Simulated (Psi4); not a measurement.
**NH (SMILES [NH]), step by step**

Aim: a geometry optimisation (UBP86/def2-SVP), then the harmonic vibrations of NH. 

Program for the calculation: Psi4 1.11.

**The experiment to reproduce.**

Huber and Herzberg, Constants of Diatomic Molecules quotes, for the gas: bond length 1.03621 Å; harmonic wavenumber 3282.27 cm⁻¹.

The runs below are set against these values where they give the same quantity.

## 1. The system as given

NH: 2 atoms, total charge 0, spin state triplet. SMILES: `[NH]`. The bond length is the measured one. The run starts from this shape.

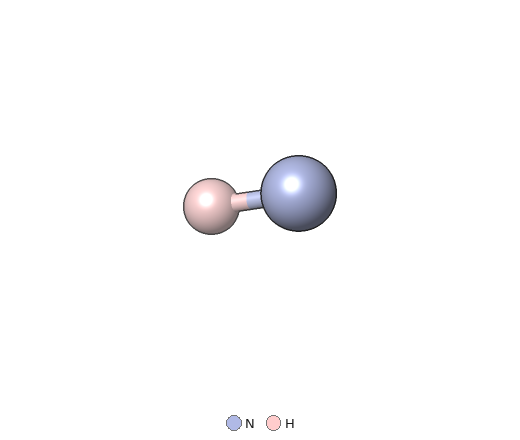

The structure, seen from a chosen angle (nitrogen light blue, hydrogen pink).

## 2. A geometry optimisation at UBP86/def2-SVP (density fitting) (run 1)

Input file hn.xyz:

```xyz
2
HN
N      0.000000     0.000000     0.000000
H      0.000000     0.000000     1.036210
```

Input file run.py:

```python
import psi4

psi4.set_memory(1600000000)
psi4.set_num_threads(1)
psi4.set_output_file('output.dat', False)

with open('hn.xyz') as f:
    atoms = ''.join(f.readlines()[2:])
mol = psi4.geometry('0 3\n' + atoms + '')

psi4.set_options(dict(basis='def2-SVP', reference='uks', geom_maxiter=60))

e = psi4.optimize('bp86')
print(f'total energy {e:.8f} hartree = {e * 27.211386:.5f} eV')
print(mol.to_string(dtype='xyz', units='Angstrom'))
```

The run is started by

```bash
$ python run.py
```

output.dat:

```text
[...]
  Running in c2v symmetry.
[...]
  Nuclear repulsion =    3.574797072687969
[...]
  Multiplicity = 3
[...]
  Nalpha       = 5
  Nbeta        = 3
[...]
    Number of basis functions: 19
[...]
   @DF-UKS iter   1:   -55.12912127831584   -3.54697e-01   2.33585e-02 ADIIS/DIIS
[...]
   @DF-UKS iter   6:   -55.16905329104089   -2.13163e-13   7.88686e-09 DIIS
[...]
   @S^2 Observed:                2.004459586E+00
[...]
    Orbital Energies [Eh]
    ---------------------
    Alpha Occupied:
       1A1   -14.080868     2A1    -0.742354     3A1    -0.342919
       1B2    -0.277237     1B1    -0.277237
    Alpha Virtual:
       4A1     0.042619     5A1     0.481659     6A1     0.583185
       2B2     0.620296     2B1     0.620296     7A1     0.750814
       3B2     1.274601     3B1     1.274601     8A1     1.892105
       1A2     1.983023     9A1     1.983023     4B2     2.350561
       4B1     2.350561    10A1     3.019875
    Beta Occupied:
[...]
  @DF-UKS Final Energy:   -55.16905329104089
   => Energetics <=
    Nuclear Repulsion Energy =              3.4902081159702685
    One-Electron Energy =                 -81.4413980351411055
    Two-Electron Energy =                  29.9560718898413363
    DFT Exchange-Correlation Energy =      -7.1739352617113843
    Empirical Dispersion Energy =           0.0000000000000000
    VV10 Nonlocal Energy =                  0.0000000000000000
    Total Energy =                        -55.1690532910408891
[...]
 Multipole Moments:
 ------------------------------------------------------------------------------------
     Multipole            Electronic (a.u.)      Nuclear  (a.u.)        Total (a.u.)
 ------------------------------------------------------------------------------------
 L = 1.  Multiply by 2.5417464519 to convert [e a0] to [Debye]
 Dipole X            :          0.0000000            0.0000000            0.0000000
 Dipole Y            :          0.0000000            0.0000000            0.0000000
 Dipole Z            :         -0.3281192            0.9283644            0.6002453
 Magnitude           :                                                    0.6002453
[...]
  -Total Gradient:
     Atom            X                  Y                   Z
    ------   -----------------  -----------------  -----------------
       1        0.000000000000     0.000000000000     0.000130027947
       2       -0.000000000000    -0.000000000000    -0.000130154267
[...]
    Final optimized geometry and variables:
    Molecular point group: c2v
    Full point group: C_inf_v
    Geometry (in Angstrom), charge = 0, multiplicity = 3:
    N            0.000000000000     0.000000000000    -0.071256795202
    H            0.000000000000     0.000000000000     0.990066871355
[...]
```

Standard output:

```text
Optimizer: Optimization complete!
total energy -55.16905329 hartree = -1501.22640 eV
2
0 3 HN
N                     0.000000000000     0.000000000000    -0.071256795202
H                     0.000000000000     0.000000000000     0.990066871355
```

Run time: 7.2 s. Hardware: 1 thread of AMD EPYC 7R43 (Zen 3), shared host; peak memory 0.23 GiB.

The path in brief:

| step | energy from the first frame kept (eV) | largest force (eV/Å) |
| --- | --- | --- |
| 0 | 0.0000 | 0.9288 |
| 1 | -0.0114 | 0.0856 |
| 2 | -0.0115 | 0.0067 |

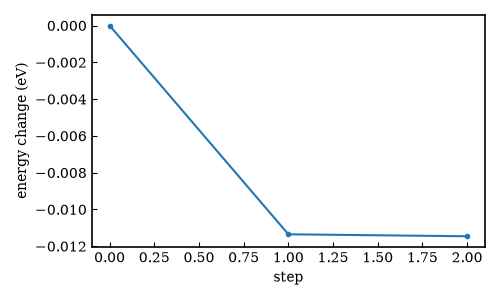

Energy along the run.

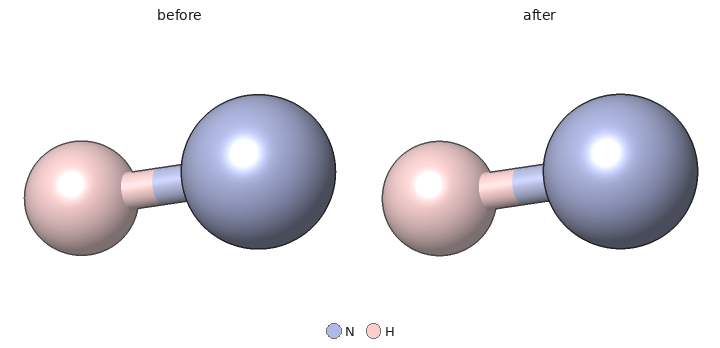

Before and after, at one scale.

After the run. Bond lengths: N1–H2 1.061 Å.

## 3. The harmonic vibrations at UBP86/def2-SVP (density fitting) (run 2)

Input file input.in:

```
memory 1600 mb

molecule molecule1 {
  0 3
  N      0.000000     0.000000    -0.001686
  H      0.000000     0.000000     1.059638
}

set {
  basis def2-SVP
  reference uks
  t 700.0
  rotational_symmetry_number 1
}

frequency('bp86')
print_variables()
```

The run is started by

```bash
$ psi4 input.in input.out -n 1
```

input.out, cut to the lines that bear on the results:

```text
[...]
  Running in c2v symmetry.
[...]
  Nuclear repulsion =    3.490207019430447
[...]
  Multiplicity = 3
[...]
  Nalpha       = 5
  Nbeta        = 3
[...]
    Number of basis functions: 19
[...]
   @DF-UKS iter   1:   -55.13007782321969   -3.61512e-01   2.30855e-02 ADIIS/DIIS
[...]
  Running in cs symmetry.
[...]
   @DF-UKS iter   9:   -55.16905329191224   -2.71427e-12   3.38024e-09 DIIS
[...]
   @S^2 Observed:                2.004459619E+00
[...]
  @DF-UKS Final Energy:   -55.16905329191224
   => Energetics <=
    Nuclear Repulsion Energy =              3.4901954832106648
    One-Electron Energy =                 -81.4413750676925332
    Two-Electron Energy =                  29.9560601057437275
    DFT Exchange-Correlation Energy =      -7.1739338131741084
    Empirical Dispersion Energy =           0.0000000000000000
    VV10 Nonlocal Energy =                  0.0000000000000000
    Total Energy =                        -55.1690532919122418
[...]
 Multipole Moments:
 ------------------------------------------------------------------------------------
     Multipole            Electronic (a.u.)      Nuclear  (a.u.)        Total (a.u.)
 ------------------------------------------------------------------------------------
 L = 1.  Multiply by 2.5417464519 to convert [e a0] to [Debye]
 Dipole X            :          0.0000000            0.0000000            0.0000000
 Dipole Y            :         -0.0008436            0.0023869            0.0015433
 Dipole Z            :         -0.3281228            0.9283647            0.6002419
 Magnitude           :                                                    0.6002439
[...]
  -Total Gradient:
     Atom            X                  Y                   Z
    ------   -----------------  -----------------  -----------------
       1        0.000000000000     0.000000327816     0.000127499195
       2        0.000000000000    -0.000000328140    -0.000127625503
[...]
  ==> Harmonic Vibrational Analysis <==
[...]
  Freq [cm^-1]                3128.7588
[...]
  IR activ [km/mol]            37.4779
[...]
  Total E_0, Enthalpy at 0 [K]                                                          -55.16192545 [Eh]
[...]
  Total H, Enthalpy at  700.00 [K]                                                      -55.15414376 [Eh]
[...]
  Total G, Gibbs energy at  700.00 [K]                                                  -55.20913380 [Eh]
[...]
```

It took 12 s on 1 thread of AMD EPYC 7R43 (Zen 3), shared host; peak memory 0.23 GiB.

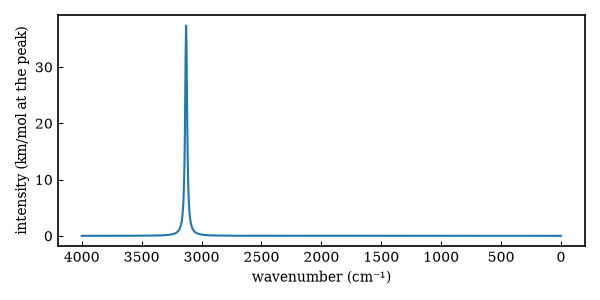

Harmonic infrared spectrum, unscaled, lines broadened by 10 cm⁻¹.

## 4. What came out

| quantity | value |
| --- | --- |
| run 1, UBP86/def2-SVP: total energy at the end | -55.16905 Eh |
| run 1, UBP86/def2-SVP: dipole moment | 1.53 D |
| run 1, UBP86/def2-SVP: HOMO energy (highest over α and β) | -7.54 eV |
| run 1, UBP86/def2-SVP: LUMO energy (lowest over α and β) | -3.81 eV |
| run 1, UBP86/def2-SVP: bond length | 1.061 Å |
| run 1, UBP86/def2-SVP: ⟨S²⟩ | 2.004 |
| run 2, UBP86/def2-SVP: harmonic wavenumber | 3129 cm⁻¹ |
| run 2, UBP86/def2-SVP: zero-point energy | 18.7 kJ/mol |
| run 2, UBP86/def2-SVP: ideal-gas entropy at 700 K (symmetry number 1 as used) | 49.3 cal/(mol K) |

**Reading.** The optimisation (run 1, UBP86/def2-SVP) took 3 steps and changed the energy by -0.011 eV. The one mode (run 2, UBP86/def2-SVP) is real, so the shape is a minimum at this level. Experiment gives 3282 cm⁻¹ for the harmonic wavenumber (Huber and Herzberg, Constants of Diatomic Molecules), so the computed value is 154 cm⁻¹ (5 %) too low.
